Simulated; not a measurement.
# HO (doublet): correlated methods under varied settings at distance O1–H2 = 1.165 Å

What do other methods and options give for HO (doublet) at this geometry, and how long do they take?

Program: an electronic-structure code, Gaussian basis. Level of theory: the settings change from run to run. These are calculated values, not measurements.

18 further runs of the same task are left out: 14 that didn't finish, 4 set aside as unsound or not needed.

**1. The geometry**

The geometry derives from a PBE0/def2-TZVP stationary point (not a proven minimum). One bond is set to the value named and the two fragments are kept rigid.

2 atoms, charge 0, spin multiplicity 2.

Atoms are counted from 1 here; the program's logs count them from 0.

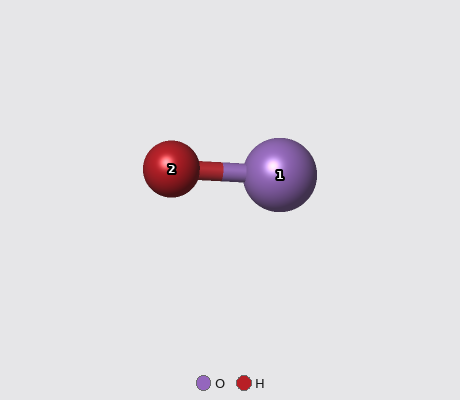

The geometry (oxygen purple, hydrogen red); atoms are numbered from 1 in the order of the file.

Coordinates:

```xyz
2

O     0.0000    0.0000    0.0000
H     0.0000    0.0000    1.1650
```

**2. MP2 on ROHF/def2-SVP**

File in.yaml:

```yaml
crystal:
  periodic: [false, false, false]
  atoms:
    - {symbol: O, position_ang: [0.000000, 0.000000, 0.000000]}
    - {symbol: H, position_ang: [0.000000, 0.000000, 1.165000]}
basis:
  gaussian: {orbitals: def2-SVP}
magnetization: {spin_polarized: false, initial_magnetization: 1}
correlation: {method: mp2, electrons: all}
```

Started as:

```
$ dft run in.yaml --threads 1 --pin off --events-out ev --progress --plain --max-ram 2393MiB
```

Log:

```text
Functional definition: HF
  name "HF"
  cite "Fock, Z. Phys. 61, 126 (1930) doi:10.1007/BF01340294"
  parent pbe
  exchange = exact_x
  correlation = 0
183 factors; integrals over basis functions are off by at most 9.7e-4 eV
mean field evaluation 1: about -2048.2720 eV, gradient 1.3e1 eV
mean field evaluation 2: about -2048.2720 eV, gradient 1.3e1 eV
mean field evaluation 4: about -2048.7701 eV, gradient 1.4e0 eV
mean field evaluation 8: about -2048.7784 eV, gradient 3.2e-5 eV
mean field evaluation 16: about -2048.7784 eV, gradient 2.6e-5 eV
mean field -2048.77840006 eV, -75.2912174903 hartree, gradient 2.9e-6 eV, S^2 0.750000; 2 other end points of the search recorded, 0 dependent functions left out
mean field evaluation 32: about -2048.8992 eV, gradient 4.4e-1 eV
reference -2048.77840006 eV, -75.2912174903 hartree; 5, 4 occupied and 14, 15 virtual orbitals, 183 factors
second order -4.30605567 eV of doubles, -0.07689680 eV of singles
Total energy: -2053.16135254 eV, -75.4522880229 hartree
```

Run time: 0.09 s. Hardware: 1 thread of Arm Neoverse V1, shared host.

**3. BCCD(T)/cc-pVDZ**

Changes to in.yaml since step 2:

```diff
@@ -6,4 +6,5 @@
 basis:
-  gaussian: {orbitals: def2-SVP}
+  gaussian: {orbitals: cc-pVDZ}
 magnetization: {spin_polarized: false, initial_magnetization: 1}
-correlation: {method: mp2, electrons: all}
+hamiltonian: {xc: {name: B3LYP}, pseudopotentials: {relativity: none}}
+correlation: {method: bccd_t, electrons: valence}
```

The command is unchanged.

Log, cut to the lines that bear on the results:

```text
Functional definition: B3LYP
  name "B3LYP"
  cite "Stephens, Devlin, Chabalowski & Frisch, J. Phys. Chem. 98, 11623 (1994) doi:10.1021/j100096a001"
  cite "Becke, Phys. Rev. A 38, 3098 (1988) doi:10.1103/PhysRevA.38.3098"
  cite "Lee, Yang & Parr, Phys. Rev. B 37, 785 (1988) doi:10.1103/PhysRevB.37.785"
  cite "Vosko, Wilk & Nusair, Can. J. Phys. 58, 1200 (1980) doi:10.1139/p80-159"
[...]
175 factors; integrals over basis functions are off by at most 9.6e-4 eV
[...]
mean field -2060.22144403 eV, -75.7117415999 hartree, gradient 1.6e-7 eV, S^2 0.750000; 0 other end points of the search recorded, 0 dependent functions left out
[...]
1 core orbitals not correlated: weight in the atoms' cores, before any rotation towards them, 1.000 or more for the frozen orbitals, at most 0.000 for the correlated occupied ones
reference -2050.58831179 eV, -75.3577305195 hartree; 4, 3 occupied and 14, 15 virtual orbitals, 175 factors
second order -4.35001948 eV of doubles, -0.14282845 eV of singles
cycle   1  -4.73444791 eV  change   -2.4e-1 eV  update   3.4e-2
[...]
cycle  11  -4.86365449 eV  change   -2.5e-6 eV  update   2.8e-6
perturbative correction -0.06451081 eV, -0.0023707285 hartree
Total energy: -2055.51647708 eV, -75.5388372538 hartree
```

Run time: 0.6 s. Hardware: 1 thread of Arm Neoverse V1, shared host.

From the report: correlation -4.9282 eV; largest double amplitude 0.07.

**4. CCSD(T) on ROHF/cc-pVDZ**

File in.yaml:

```yaml
crystal:
  periodic: [false, false, false]
  atoms:
    - {symbol: O, position_ang: [0.000000, 0.000000, 0.000000]}
    - {symbol: H, position_ang: [0.000000, 0.000000, 1.165000]}
basis:
  gaussian: {orbitals: cc-pVDZ, point_charges: [{charge: -0.50, position_ang: [4.024, 0.526, 0.034]}]}
magnetization: {spin_polarized: false, initial_magnetization: 1}
correlation: {method: ccsd_t, electrons: all}
output: {forces: true}
```

Same command.

Log, cut to the lines that bear on the results:

```text
Functional definition: HF
  name "HF"
  cite "Fock, Z. Phys. 61, 126 (1930) doi:10.1007/BF01340294"
  parent pbe
[...]
175 factors; integrals over basis functions are off by at most 9.6e-4 eV
[...]
mean field -2050.67616760 eV, -75.3609591610 hartree, gradient 2.2e-6 eV, S^2 0.750000; 5 other end points of the search recorded, 0 dependent functions left out
[...]
determinant -2050.67616760 eV, -75.3609591610 hartree, with singles and doubles -2055.51137055 eV, -75.5386495920 hartree
determinant -2050.63685470 eV, -75.3595144386 hartree, with singles and doubles -2055.47203594 eV, -75.5372040720 hartree
determinant -2050.67616760 eV, -75.3609591610 hartree, with singles and doubles -2055.51188332 eV, -75.5386684361 hartree
determinant -2050.63685470 eV, -75.3595144386 hartree, with singles and doubles -2055.47254489 eV, -75.5372227755 hartree
reference -2050.67616760 eV, -75.3609591610 hartree; 5, 4 occupied and 14, 15 virtual orbitals, 175 factors
second order -4.32198362 eV of doubles, -0.07593892 eV of singles
cycle   1  -4.83571440 eV  change    1.3e-6 eV  update   1.8e-6
[...]
cycle   7  -4.83571411 eV  change   -3.8e-8 eV  update   1.7e-8
perturbative correction -0.06352050 eV, -0.0023343354 hartree
[...]
Total energy: -2055.57540221 eV, -75.5410027120 hartree
Atom 0 at     0.000000     0.000000     0.000000 Å, force    -0.111832    -0.014618     4.755090 eV/Å
Atom 1 at     0.000000     0.000000     1.165000 Å, force     0.113139     0.014789    -4.787834 eV/Å
Dipole moment:     0.011569     0.001512     0.347448 e Å
```

Wall time 0.78 s (1 thread of Arm Neoverse V1, shared host).

From the report: correlation -4.8992 eV; T1 0.013; largest double amplitude 0.07.

**5. CCSDT(Q) on ROHF/cc-pVDZ**

File in.yaml:

```yaml
crystal:
  periodic: [false, false, false]
  atoms:
    - {symbol: O, position_ang: [0.000000, 0.000000, 0.000000]}
    - {symbol: H, position_ang: [0.000000, 0.000000, 1.165000]}
basis:
  gaussian: {orbitals: cc-pVDZ}
magnetization: {spin_polarized: false, initial_magnetization: 1}
correlation: {method: ccsdt_q, electrons: all, diis_vectors: 2}
```

Same command.

Log, cut to the lines that bear on the results:

```text
Functional definition: HF
  name "HF"
  cite "Fock, Z. Phys. 61, 126 (1930) doi:10.1007/BF01340294"
  parent pbe
[...]
276 factors; integrals over basis functions are off by at most 1.1e-7 eV
[...]
mean field -2050.67900564 eV, -75.3610634571 hartree, gradient 1.1e-6 eV, S^2 0.750000; 2 other end points of the search recorded, 0 dependent functions left out
reference -2050.67900564 eV, -75.3610634571 hartree; 5, 4 occupied and 14, 15 virtual orbitals, 276 factors
second order -4.32081183 eV of doubles, -0.07578987 eV of singles
cycle   1  -4.68805730 eV  change   -2.9e-1 eV  update   4.1e-2
[...]
cycle  21  -4.90427346 eV  change   -2.3e-7 eV  update   4.6e-7
perturbative correction -0.00951633 eV, -0.0003497186 hartree
Total energy: -2055.59279542 eV, -75.5416419010 hartree
```

Wall time 3 s (1 thread of Arm Neoverse V1, shared host).

From the report: correlation -4.9138 eV; T1 0.013; largest double amplitude 0.08.

**6. CASCI(1,3)/def2-SVP**

File in.yaml:

```yaml
crystal:
  periodic: [false, false, false]
  atoms:
    - {symbol: O, position_ang: [0.000000, 0.000000, 0.000000]}
    - {symbol: H, position_ang: [0.000000, 0.000000, 1.165000]}
basis:
  gaussian: {orbitals: def2-SVP}
magnetization: {spin_polarized: false, initial_magnetization: 1}
correlation: {active_space: {window: {electrons: 1, orbitals: 3}, fixed_orbitals: true}}
```

Launched as before.

Log:

```text
Functional definition: HF
  name "HF"
  cite "Fock, Z. Phys. 61, 126 (1930) doi:10.1007/BF01340294"
  parent pbe
  exchange = exact_x
  correlation = 0
183 factors; integrals over basis functions are off by at most 9.7e-4 eV
mean field evaluation 1: about -2048.2720 eV, gradient 1.3e1 eV
mean field evaluation 2: about -2048.2720 eV, gradient 1.3e1 eV
mean field evaluation 4: about -2048.7701 eV, gradient 1.4e0 eV
mean field evaluation 8: about -2048.7784 eV, gradient 3.2e-5 eV
mean field evaluation 16: about -2048.7784 eV, gradient 2.6e-5 eV
mean field -2048.77840006 eV, -75.2912174903 hartree, gradient 2.9e-6 eV, S^2 0.750000; 2 other end points of the search recorded, 0 dependent functions left out
reference -2048.77840006 eV, -75.2912174903 hartree; 5, 4 occupied and 14, 15 virtual orbitals, 183 factors
state -2048.77840006 eV, -75.2912174903 hartree
Total energy: -2048.77840006 eV, -75.2912174903 hartree
```

Wall time 0.06 s (1 thread of Arm Neoverse V1, shared host).

From the report: 1 determinant; active occupations 1.00, 0.00, 0.00. With so small a space the active step adds no correlation: the energy is the mean field's.

**7. CCSD on ROHF/cc-pVDZ**

File in.yaml:

```yaml
crystal:
  periodic: [false, false, false]
  atoms:
    - {symbol: O, position_ang: [0.000000, 0.000000, 0.000000]}
    - {symbol: H, position_ang: [0.000000, 0.000000, 1.165000]}
basis:
  gaussian: {orbitals: cc-pVDZ}
magnetization: {spin_polarized: false, initial_magnetization: 1}
correlation: {method: ccsd, electrons: outside_noble_gas}
```

Same command.

Log, cut to the lines that bear on the results:

```text
Functional definition: HF
  name "HF"
  cite "Fock, Z. Phys. 61, 126 (1930) doi:10.1007/BF01340294"
  parent pbe
[...]
175 factors; integrals over basis functions are off by at most 9.6e-4 eV
[...]
mean field -2050.67900487 eV, -75.3610634287 hartree, gradient 1.1e-6 eV, S^2 0.750000; 2 other end points of the search recorded, 0 dependent functions left out
1 core orbitals not correlated: weight in the atoms' cores, before any rotation towards them, 1.000 or more for the frozen orbitals, at most 0.000 for the correlated occupied ones
reference -2050.67900487 eV, -75.3610634287 hartree; 4, 3 occupied and 14, 15 virtual orbitals, 175 factors
second order -4.26869654 eV of doubles, -0.07503701 eV of singles
cycle   1  -4.64051285 eV  change   -3.0e-1 eV  update   3.7e-2
[...]
cycle  10  -4.78628500 eV  change   -1.7e-6 eV  update   4.2e-6
Total energy: -2055.46528986 eV, -75.5369561581 hartree
```

Wall time 0.24 s (1 thread of Arm Neoverse V1, shared host).

From the report: correlation -4.7863 eV; T1 0.014; largest double amplitude 0.07.

**8. CCSD(T) on ROHF/cc-pVDZ**

Changes to in.yaml since step 7:

```diff
@@ -8,2 +8,3 @@
 magnetization: {spin_polarized: false, initial_magnetization: 1}
-correlation: {method: ccsd, electrons: outside_noble_gas}
+correlation: {method: ccsd_t, electrons: outside_noble_gas, diis_vectors: 12}
+output: {forces: true}
```

The command is unchanged.

Log, cut to the lines that bear on the results:

```text
Functional definition: HF
  name "HF"
  cite "Fock, Z. Phys. 61, 126 (1930) doi:10.1007/BF01340294"
  parent pbe
[...]
175 factors; integrals over basis functions are off by at most 9.6e-4 eV
[...]
mean field -2050.67900487 eV, -75.3610634287 hartree, gradient 1.1e-6 eV, S^2 0.750000; 2 other end points of the search recorded, 0 dependent functions left out
1 core orbitals not correlated: weight in the atoms' cores, before any rotation towards them, 1.000 or more for the frozen orbitals, at most 0.000 for the correlated occupied ones
reference -2050.67900487 eV, -75.3610634287 hartree; 4, 3 occupied and 14, 15 virtual orbitals, 175 factors
second order -4.26869654 eV of doubles, -0.07503701 eV of singles
cycle   1  -4.64051289 eV  change   -3.0e-1 eV  update   3.7e-2
[...]
cycle  11  -4.78628433 eV  change    8.5e-7 eV  update   9.6e-7
perturbative correction -0.06260663 eV, -0.0023007513 hartree
[...]
Total energy: -2055.52789583 eV, -75.5392568849 hartree
Atom 0 at     0.000000     0.000000     0.000000 Å, force    -0.000000     0.000000     4.754313 eV/Å
Atom 1 at     0.000000     0.000000     1.165000 Å, force     0.000000    -0.000000    -4.754313 eV/Å
Dipole moment:    -0.000000     0.000000     0.351127 e Å
```

Run time: 0.36 s. Hardware: 1 thread of Arm Neoverse V1, shared host.

From the report: correlation -4.8489 eV; T1 0.014; largest double amplitude 0.07.

**9. CISDT/cc-pVDZ**

Changes to in.yaml since step 8:

```diff
@@ -8,3 +8,3 @@
 magnetization: {spin_polarized: false, initial_magnetization: 1}
-correlation: {method: ccsd_t, electrons: outside_noble_gas, diis_vectors: 12}
+correlation: {active_space: {ras: {orbitals: [3, 1, 14], electrons: 7, max_holes: 3, max_particles: 3}, fixed_orbitals: true}}
 output: {forces: true}
```

Launched as before.

Log, cut to the lines that bear on the results:

```text
Functional definition: HF
  name "HF"
  cite "Fock, Z. Phys. 61, 126 (1930) doi:10.1007/BF01340294"
  parent pbe
[...]
175 factors; integrals over basis functions are off by at most 9.6e-4 eV
[...]
mean field -2050.67900487 eV, -75.3610634287 hartree, gradient 1.1e-6 eV, S^2 0.750000; 2 other end points of the search recorded, 0 dependent functions left out
reference -2050.67900487 eV, -75.3610634287 hartree; 5, 4 occupied and 14, 15 virtual orbitals, 175 factors
state -2055.40116209 eV, -75.5345995057 hartree
[...]
Total energy: -2055.40116209 eV, -75.5345995057 hartree
Atom 0 at     0.000000     0.000000     0.000000 Å, force     0.000000    -0.000000     4.884724 eV/Å
Atom 1 at     0.000000     0.000000     1.165000 Å, force    -0.000000     0.000000    -4.884724 eV/Å
Dipole moment:     0.000000     0.000000     0.354167 e Å
```

It took 1 s on 1 thread of Arm Neoverse V1, shared host.

From the report: 16,116 determinants.

**10. NEVPT4(SD)(1,2)/STO-3G**

File in.yaml:

```yaml
crystal:
  periodic: [false, false, false]
  atoms:
    - {symbol: O, position_ang: [0.000000, 0.000000, 0.000000]}
    - {symbol: H, position_ang: [0.000000, 0.000000, 1.165000]}
basis:
  gaussian: {orbitals: STO-3G}
magnetization: {spin_polarized: false, initial_magnetization: 1}
correlation: {method: fic_nevpt4_sd, electrons: outside_noble_gas, active_space: {window: {electrons: 1, orbitals: 2}}}
```

Same command.

Log:

```text
Functional definition: HF
  name "HF"
  cite "Fock, Z. Phys. 61, 126 (1930) doi:10.1007/BF01340294"
  parent pbe
  exchange = exact_x
  correlation = 0
76 factors; integrals over basis functions are off by at most 4.8e-6 eV
mean field evaluation 1: about -2022.4113 eV, gradient 1.1e1 eV
mean field evaluation 2: about -2022.4185 eV, gradient 1.1e1 eV
mean field evaluation 4: about -2023.0180 eV, gradient 1.4e-1 eV
mean field evaluation 8: about -2023.0174 eV, gradient 2.2e-5 eV
mean field evaluation 16: about -2023.0174 eV, gradient 1.5e-2 eV
mean field -2023.01737299 eV, -74.3445172070 hartree, gradient 1.8e-6 eV, S^2 0.750000; 2 other end points of the search recorded, 0 dependent functions left out
reference -2023.01737299 eV, -74.3445172070 hartree; 5, 4 occupied and 1, 2 virtual orbitals, 76 factors
state -2023.01737299 eV, -74.3445172070 hartree
state -2023.01737299 eV, -74.3445172070 hartree; corrected -2023.97244076 eV, -74.3796153001 hartree
Total energy: -2023.97244076 eV, -74.3796153001 hartree
```

It took 0.12 s on 1 thread of Arm Neoverse V1, shared host.

From the report: 1 determinant; active occupations 1.00, 0.00.

**11. All runs side by side**

Where basis and cores are those of an earlier FCI/cc-pVDZ run (-2055.5455 eV), and the state is the same kind, the miss against it is given.

```csv
level,correlated,functions,energy (eV),from FCI (meV),time
MP2 on ROHF/def2-SVP,all,19,-2053.1614,,0.09 s
BCCD(T)/cc-pVDZ (on B3LYP orbitals),valence,19,-2055.5165,,0.6 s
CCSD(T) on ROHF/cc-pVDZ (beside a point charge),all,19,-2055.5754,,0.78 s
CCSDT(Q) on ROHF/cc-pVDZ,all,19,-2055.5928,,3 s
"CASCI(1,3)/def2-SVP",,19,-2048.7784,,0.06 s
CCSD on ROHF/cc-pVDZ,outside noble gas,19,-2055.4653,80.2,0.24 s
CCSD(T) on ROHF/cc-pVDZ,outside noble gas,19,-2055.5279,17.6,0.36 s
CISDT/cc-pVDZ,outside noble gas,19,-2055.4012,144.4,1 s
"NEVPT4(SD)(1,2)/STO-3G",outside noble gas,6,-2023.9724,,0.12 s
```

**12. What came out**

| quantity | value |
| --- | --- |
| runs | 9 |
| quickest | CASCI(1,3)/def2-SVP, 0.06 s |
| slowest | CCSDT(Q) on ROHF/cc-pVDZ, 3 s |

What this shows: Total energies in different bases, with other cores or another treatment of relativity can't be set against each other. CCSDT(Q) on ROHF/cc-pVDZ took 50 times as long as CASCI(1,3)/def2-SVP; the jobs differ in more than the method. Among the correlated runs with a miss given, it spans +18 to +144 meV.
